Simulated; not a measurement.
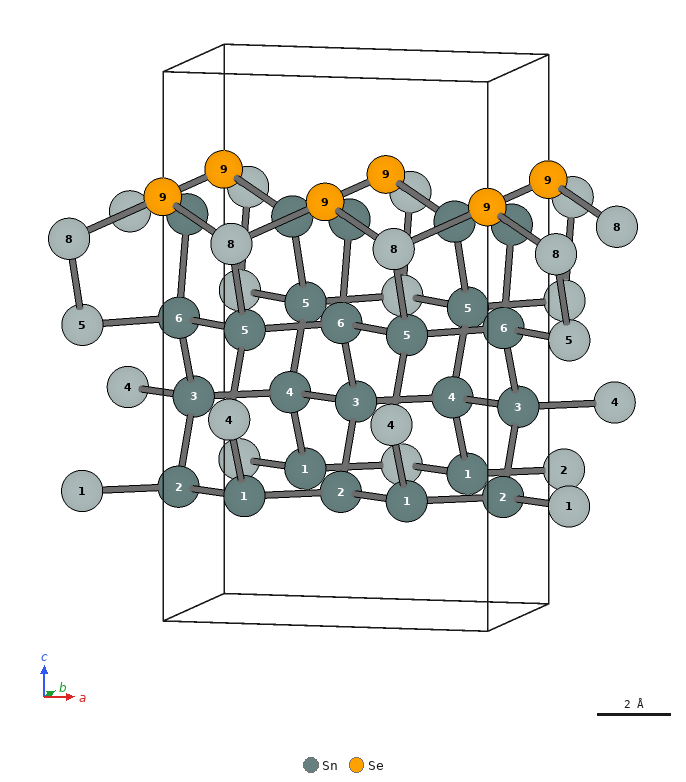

*The structure as given in the input (ball-and-stick view of the 2 × 1 repeat of the cell, with the vacuum cut short, seen slightly off an axis; neighbours outside the cell are drawn fainter; atoms are numbered from 1 in the order of the input).*

Near neighbours in the crystal (not all of them lie inside the picture): Sn has 3 Sn at 2.83 Å; Sn has 4 Sn at 2.83 to 2.93 Å; Sn has 1 Se at 2.75 Å and 1 Sn at 2.90 Å; Sn has 2 Se at 2.88 Å and 1 Sn at 2.93 Å; Se has 3 Sn at 2.75 to 2.88 Å.

**Single-point calculation, with input and output: Sn₈Se**

Sn₈Se (slab, 9 atoms in the cell), computed with DFT, PBEsol, plane waves, PAW, no spin polarisation.

The structure derives from an entry of the Crystallography Open Database. Figures and captions count atoms from 1; the log counts them from 0 in places.

**Input file**
```yaml
crystal:
  lattice:
    - [4.6255804189, 0.0, 0.0]
    - [0.0, 6.5415585623, 0.0]
    - [0.0, 0.0, 25.9383706284]
  atoms:
    - { symbol: Sn, position: [0.5, 0.0, 0.3276998437] }
    - { symbol: Sn, position: [0.0, 0.25, 0.3276998437] }
    - { symbol: Sn, position: [0.0, 0.5, 0.416864666] }
    - { symbol: Sn, position: [0.5, 0.75, 0.416864666] }
    - { symbol: Sn, position: [0.5, 0.0048975976, 0.5052742656] }
    - { symbol: Sn, position: [0.0, 0.2584784511, 0.5082084913] }
    - { symbol: Sn, position: [0.0, 0.3932033543, 0.6148635944] }
    - { symbol: Sn, position: [0.5, 0.7862989691, 0.6037712723] }
    - { symbol: Se, position: [0.0, -0.0087085692, 0.6454333419] }
  symmetry: { detect: false }
basis:
  ecutwfc: 420
kpoints:
  mp_grid: { grid: [6, 5, 1] }
hamiltonian:
  xc: pbesol
scf:
  occupations: { method: gaussian, width: 0.1 }
output:
  forces: true
  eigenvalues: true
efield:
  axis: 3
  dipole_correction: true
  ramp_width: 0.04
```

Run as:
```bash
dft run input.yaml --threads 2 --pin off --max-ram 5120MiB --backend cpu --events-out ev --progress --plain --runs-dir out
```

**Log**
```
Engine: dft, aarch64-unknown-linux-gnu
Pseudopotentials: kind: paw
Pseudopotential: Sn, paw, valence charge 14, recommended cutoff 420 eV (normal), Sn.paw
Pseudopotential: Se, paw, valence charge 16, recommended cutoff 420 eV (normal), Se.paw
Functional definition: PBEsol
  exchange = pbesol_x
  correlation = pbesol_c
Crystal: 9 atoms, lattice volume = 784.856 Å³
Basis set: ecut = 420 eV, 15333 PW (Γ), exchange–correlation on 64×90×360 points (8 copies of the dense FFT grid, shifted against one another)
Bands: 77, of which v1, the nominal top of the filled ones, is band 64 counted from 1 (63 counted from 0)
Symmetry: 1 space group operations
k-points: 16 of 30 (time reversal used)
Non-local potential: Sn, projectors of the file, l = 0: 2, l = 1: 2, l = 2: 2, l = 3: 2
Non-local potential: Se, projectors of the file, l = 0: 2, l = 1: 2, l = 2: 3, l = 3: 1
PAW form: soft (Blöchl's): semilocal exchange-correlation on the pseudo side does not see the compensation charge
PAW frozen core: Sn, regenerated for the run's functional, and the local potential with it (the file was generated under x = pbe(κ = 0.804, μ = 0.2195149727645171), c = pbe(β = 0.06672455060314922))
PAW frozen core: Se, regenerated for the run's functional, and the local potential with it (the file was generated under x = pbe(κ = 0.804, μ = 0.2195149727645171), c = pbe(β = 0.06672455060314922))
PAW one-centre angular grid: Sn, 590 points (default); XC on 64 Gauss nodes
PAW one-centre angular grid: Se, 590 points (default); XC on 64 Gauss nodes
Initial density: superposition of atomic densities (neutral atoms: chi_scale 0, normalization atom), corrected by the library's trained network
Initial wavefunctions: pseudopotential atomic-orbital guess
Functional: x = pbesol(κ = 0.804, μ = 0.12345679012345678), c = pbesol(β = 0.046)
SCF iter   1: F=—  HF=-53020.011086 eV  |F-HF|=—  |Δ(HF+E_count)|=         —  Δρ=2.60e-3  dr2=7.96e-1  ethr=1.77e-3  p=-0.087 e·Å  D=-2.00e-2 V/Å  ΔV_dip=0.52 eV  dr2_dipole=3.78e-1  V_vac-E_F(+/−)=5.04/4.52 eV  ⟨swp⟩=7.9  Hψ=5696  notcnv=0  defer=7
efield: sawtooth ramp at fractional position 0.9666 (placed from the atoms, in the widest stretch of the axis that holds none; the zero of the levels goes with the place), width 0.0400; the density the first Hamiltonian is built on has a dipole p = -0.087 e·Å; the dipole correction subtracts the counter field D = -2.00e-2 V/Å, which shifts the + side's vacuum level by +0.52 eV against the − side's; the planar-averaged density in the ramp window peaks in size at 3.1e-6 e/Å³
preconditioner: auto → LDOS  [metal: Δε(μ)=0.038 eV  Ē_g=18.306 eV  σ=0.100 eV  W_gap=0.21  n_scr=118 (ndim 8)  ℏωp=14.4 eV  f_vac=0.567  D(μ)=7.74/eV (n_scr^D=24)  β→1.0]
SCF iter   2: F=—  HF=-53019.970254 eV  |F-HF|=—  |Δ(HF+E_count)|=   4.08e-2  Δρ=1.45e-3  dr2=2.82e-2  ethr=6.22e-4  p=-0.041 e·Å  D=-9.47e-3 V/Å  ΔV_dip=0.25 eV  dr2_dipole=2.70e-3  V_vac-E_F(+/−)=4.75/4.51 eV  ⟨swp⟩=2.4  Hψ=1556  notcnv=0  defer=74
SCF iter   3: F=—  HF=-53019.964829 eV  |F-HF|=—  |Δ(HF+E_count)|=   5.43e-3  Δρ=5.74e-4  dr2=1.13e-2  ethr=2.20e-5  p=-0.051 e·Å  D=-1.17e-2 V/Å  ΔV_dip=0.30 eV  dr2_dipole=4.31e-3  V_vac-E_F(+/−)=4.79/4.49 eV  ⟨swp⟩=2.0  Hψ=2206  notcnv=0  defer=74
SCF iter   4: F=—  HF=-53019.963503 eV  |F-HF|=—  |Δ(HF+E_count)|=   1.33e-3  Δρ=1.36e-4  dr2=9.96e-4  ethr=8.85e-6  p=-0.048 e·Å  D=-1.11e-2 V/Å  ΔV_dip=0.29 eV  dr2_dipole=3.27e-4  V_vac-E_F(+/−)=4.77/4.48 eV  ⟨swp⟩=2.0  Hψ=2015  notcnv=0  defer=74
SCF iter   5: F=—  HF=-53019.963475 eV  |F-HF|=—  |Δ(HF+E_count)|=   2.82e-5  Δρ=5.51e-5  dr2=7.13e-5  ethr=7.78e-7  p=-0.048 e·Å  D=-1.12e-2 V/Å  ΔV_dip=0.29 eV  dr2_dipole=9.05e-6  V_vac-E_F(+/−)=4.77/4.48 eV  ⟨swp⟩=2.9  Hψ=2101  notcnv=0  defer=74
SCF iter   6: F=—  HF=-53019.963485 eV  |F-HF|=—  |Δ(HF+E_count)|=   1.03e-5  Δρ=1.93e-5  dr2=1.06e-5  ethr=5.57e-8  p=-0.049 e·Å  D=-1.12e-2 V/Å  ΔV_dip=0.29 eV  dr2_dipole=8.26e-8  V_vac-E_F(+/−)=4.77/4.48 eV  ⟨swp⟩=2.0  Hψ=2176  notcnv=0  defer=72
SCF iter   7: F=—  HF=-53019.963487 eV  |F-HF|=—  |Δ(HF+E_count)|=   1.48e-6  Δρ=7.71e-6  dr2=1.27e-6  ethr=8.27e-9  p=-0.049 e·Å  D=-1.13e-2 V/Å  ΔV_dip=0.29 eV  dr2_dipole=1.36e-8  V_vac-E_F(+/−)=4.77/4.48 eV  ⟨swp⟩=2.7  Hψ=2098  notcnv=0  defer=72
SCF iter   8: F=—  HF=-53019.963487 eV  |F-HF|=—  |Δ(HF+E_count)|=   9.41e-8  Δρ=3.39e-6  dr2=2.63e-7  ethr=9.93e-10  p=-0.049 e·Å  D=-1.13e-2 V/Å  ΔV_dip=0.29 eV  dr2_dipole=4.16e-9  V_vac-E_F(+/−)=4.77/4.48 eV  ⟨swp⟩=2.0  Hψ=1816  notcnv=0  defer=72
SCF iter   9: F=-53019.963487 eV  HF=-53019.963487 eV  |F-HF|=1.34e-8  |Δ(HF+E_count)|=   6.87e-8  Δρ=1.06e-6  dr2=3.83e-8  ethr=7.81e-11  p=-0.049 e·Å  D=-1.13e-2 V/Å  ΔV_dip=0.29 eV  dr2_dipole=4.22e-9  V_vac-E_F(+/−)=4.77/4.48 eV  ⟨swp⟩=16.2  Hψ=5176  notcnv=0
SCF 1 converged in 9 iterations: F = -53019.963487 eV  dr2 = 3.83e-8
  greatest PAW one-centre occupation: 1.000 electrons in one spin orbital (limit 2), on the Se atom at site 8 (counted from 0), in its partial waves of l = 2
```

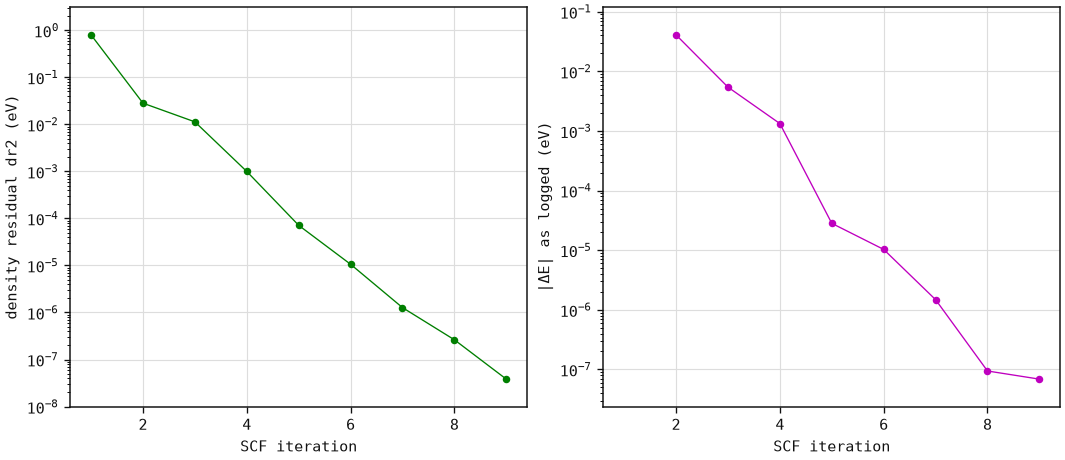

*Convergence of the self-consistent field: density residual dr2 and size of the energy change against the SCF iteration.*

The residual falls at every step.

```
SCF converged after 9 iterations
Free energy (F): -53019.963487 eV
Harris-Foulkes:  -53019.963487 eV  (|F-HF|=1.34e-8)
Internal energy: -53019.918703 eV  (E = F + TS)
E sigma→0 (E₀):  -53019.941095 eV
Entropy (-TS):   -0.044784 eV (-4.976 meV/atom)
Fermi energy:    0.001137 eV
Dipole field:    D = -0.011312 V/Å  (p = -0.049066 e·Å, saw-weighted, corrected)
Work function:   Φ+ = 4.7714 eV   Φ− = 4.4780 eV
Levels:          The Fermi level and band energies are counted from a zero that moves with the ramp; work functions are not
--- Per-component energies (eV) ---
  E_band       = -2343.263620
  E_kinetic    = 1607.985138
  E_local      = -88627.666118  (includes V_loc(G=0)·N_el)
  E_nonlocal   = -836.749224
  E_hartree    = 44498.128873
  E_xc         = -3130.315881
  E_vxc        = -863.946185  (∫ρ·V_xc dr)
  E_paw        = -34387.883073  (= ΣΔE_a)
  E_vpaw       = -2619.190166  (= ΣTr[D̂ρ^β])
  E_aug_tail   = -0.000594  (compensation charges beyond the density's cutoff)
  E_efield     = 0.000278  (sawtooth field / dipole correction)
  E_vefield    = 0.042767  (∫n·V_field dr)
  E_ewald      = 27853.294730
  E_core_change = 3.287169  (= ΣΔE_core)
  E_smearing   = -0.044784  (= −TS)
  E_closure    = 0.000000  (closes the sum)
  Σ components = -53019.963487   (vs F -53019.963487, Δ=0.00e0)
--- Forces (eV/Å), atoms counted from 1 ---
  atom   1  Sn     0.00000001     0.16408247    -0.06133575
  atom   2  Sn    -0.00000001    -0.17009991    -0.06059884
  atom   3  Sn     0.00000001    -0.13512992     0.08522595
  atom   4  Sn    -0.00000002     0.14386306     0.03789532
  atom   5  Sn     0.00000001     0.00158811     0.00063136
  atom   6  Sn    -0.00000002     0.00066916     0.00791952
  atom   7  Sn    -0.00000001     0.01594094    -0.02345995
  atom   8  Sn    -0.00000001     0.00477847    -0.00029080
  atom   9  Se     0.00000001    -0.02570524     0.01401515
  max |Σ_I F_I| component: 1.28e-5 eV/Å
--- Band table (eV; the first three rows and the last of 16) ---
  k-point 0: bands = ["-47.7245", "-47.7236", "-47.6349", "-47.6245", "-47.5982", "-21.6271", "-21.6128", "-21.5819", "-21.5581", "-21.5569", "-21.5281", "-21.4929", "-21.4782", "-21.4718", "-21.4282", "-21.4008", "-21.3740", "-21.3735", "-21.3046", "-21.3032", "-21.2737", "-21.2594", "-21.2311", "-21.2231", "-21.1861", "-21.1321", "-21.1217", "-21.1204", "-21.1064", "-21.1025", "-21.0757", "-21.0559", "-21.0446", "-21.0171", "-20.9935", "-20.9826", "-20.9541", "-20.9448", "-20.9408", "-20.9344", "-20.9258", "-20.9202", "-20.8752", "-20.8579", "-20.8350", "-12.8735", "-9.7816", "-8.7749", "-7.7181", "-7.0463", "-6.7864", "-6.3383", "-4.7348", "-3.2969", "-2.9078", "-2.6172", "-2.3694", "-1.7475", "-1.7126", "-1.2261", "-0.9577", "-0.7898", "0.0188", "0.0207", "0.6913", "0.9318", "1.3444", "1.4676", "1.6117", "1.9605", "2.3081", "2.4843", "3.1354", "3.2311", "3.4923", "3.8363", "4.0838"]
  k-point 1: bands = ["-47.7245", "-47.7236", "-47.6349", "-47.6245", "-47.5982", "-21.6264", "-21.6125", "-21.5812", "-21.5582", "-21.5566", "-21.5281", "-21.4936", "-21.4789", "-21.4723", "-21.4281", "-21.3996", "-21.3723", "-21.3690", "-21.3106", "-21.2984", "-21.2798", "-21.2605", "-21.2339", "-21.2316", "-21.1716", "-21.1335", "-21.1324", "-21.1188", "-21.1139", "-21.1058", "-21.0640", "-21.0618", "-21.0356", "-21.0021", "-20.9908", "-20.9805", "-20.9558", "-20.9487", "-20.9436", "-20.9377", "-20.9242", "-20.9188", "-20.8796", "-20.8589", "-20.8365", "-12.8645", "-9.6687", "-8.7416", "-8.0981", "-7.6344", "-6.1707", "-5.8864", "-4.9321", "-3.2759", "-2.8650", "-2.8056", "-2.0221", "-1.7679", "-1.5998", "-1.2788", "-0.7754", "-0.7035", "-0.2330", "0.1528", "0.3484", "0.7147", "1.0023", "1.4541", "1.6090", "1.7674", "2.4578", "2.9135", "3.0749", "3.2368", "3.3546", "3.8894", "4.1852"]
  k-point 2: bands = ["-47.7245", "-47.7236", "-47.6349", "-47.6245", "-47.5982", "-21.6254", "-21.6122", "-21.5800", "-21.5584", "-21.5560", "-21.5281", "-21.4947", "-21.4800", "-21.4730", "-21.4279", "-21.3976", "-21.3697", "-21.3576", "-21.3262", "-21.2893", "-21.2821", "-21.2622", "-21.2522", "-21.2346", "-21.1489", "-21.1430", "-21.1329", "-21.1281", "-21.1150", "-21.1121", "-21.0761", "-21.0461", "-21.0155", "-20.9939", "-20.9776", "-20.9752", "-20.9629", "-20.9524", "-20.9519", "-20.9335", "-20.9308", "-20.9150", "-20.8883", "-20.8604", "-20.8390", "-12.8496", "-9.3379", "-8.8432", "-8.5675", "-8.0093", "-5.8693", "-5.2679", "-4.8586", "-3.8942", "-2.7903", "-2.4567", "-1.9838", "-1.2814", "-1.2765", "-1.1782", "-0.8100", "-0.6960", "-0.6579", "-0.0909", "0.0432", "0.5629", "0.6014", "1.2194", "1.7216", "1.8130", "2.3198", "2.7277", "3.0475", "3.5341", "3.9042", "3.9522", "4.1936"]
  k-point 15: bands = ["-47.7245", "-47.7236", "-47.6349", "-47.6245", "-47.5982", "-21.6280", "-21.6062", "-21.5818", "-21.5558", "-21.5474", "-21.5314", "-21.5057", "-21.4771", "-21.4747", "-21.4272", "-21.3990", "-21.3947", "-21.3736", "-21.3533", "-21.2300", "-21.2262", "-21.2151", "-21.2136", "-21.2107", "-21.2044", "-21.1683", "-21.1655", "-21.1120", "-21.1033", "-21.0696", "-21.0641", "-21.0493", "-21.0417", "-21.0314", "-21.0311", "-21.0167", "-21.0070", "-20.9446", "-20.9398", "-20.9243", "-20.9185", "-20.8843", "-20.8730", "-20.8460", "-20.8417", "-12.6330", "-8.3086", "-8.2447", "-7.5922", "-7.4864", "-6.5552", "-6.4746", "-5.9427", "-5.8648", "-3.2718", "-2.9659", "-2.4721", "-2.2444", "-2.0766", "-1.8767", "-1.7594", "-1.2272", "-0.9061", "-0.2935", "-0.0684", "0.9592", "0.9719", "2.0154", "2.1906", "2.6570", "3.1189", "3.2538", "3.2764", "3.4868", "4.1287", "4.3480", "4.3656"]
```

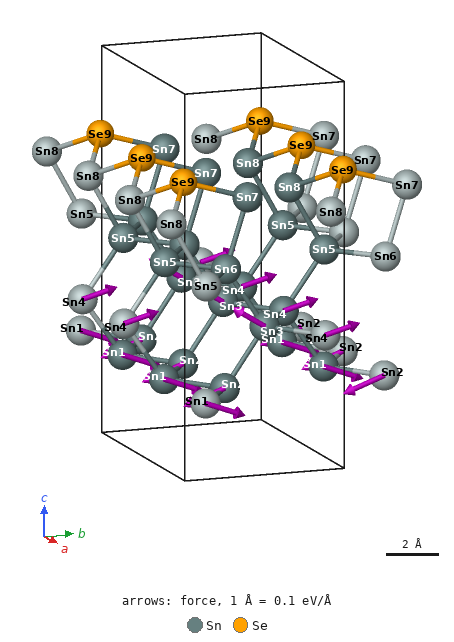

*Forces on the atoms as pink arrows (ball-and-stick view of the 2 × 1 repeat of the cell, with the vacuum cut short, seen slightly off an axis; neighbours outside the cell are drawn fainter; atoms are numbered from 1 in the order of the input); the smallest are left out.*

The largest act on Sn1, Sn2 (0.18 eV/Å); Sn3 (0.16 eV/Å); Sn4 (0.15 eV/Å). The geometry is not a stationary point of this energy.

**Key numbers**

| quantity | value |
| --- | --- |
| outcome | converged |
| electrons treated | 128 |
| free energy | −53019.9635 eV |
| Fermi energy | 0.001 eV |
| gap on the k-point mesh | none (metallic) |
| largest force (length of the vector) | 0.181 eV/Å |
| hardware | 2 threads of Arm Neoverse V2, 24 GiB of memory available, shared host |
| wall time | 41 s (CPU time 81 s) |
| peak memory | 1.3 GiB |

**Notes**

Settings chosen away from the usual ones: crystal.symmetry set to {"detect": false}.
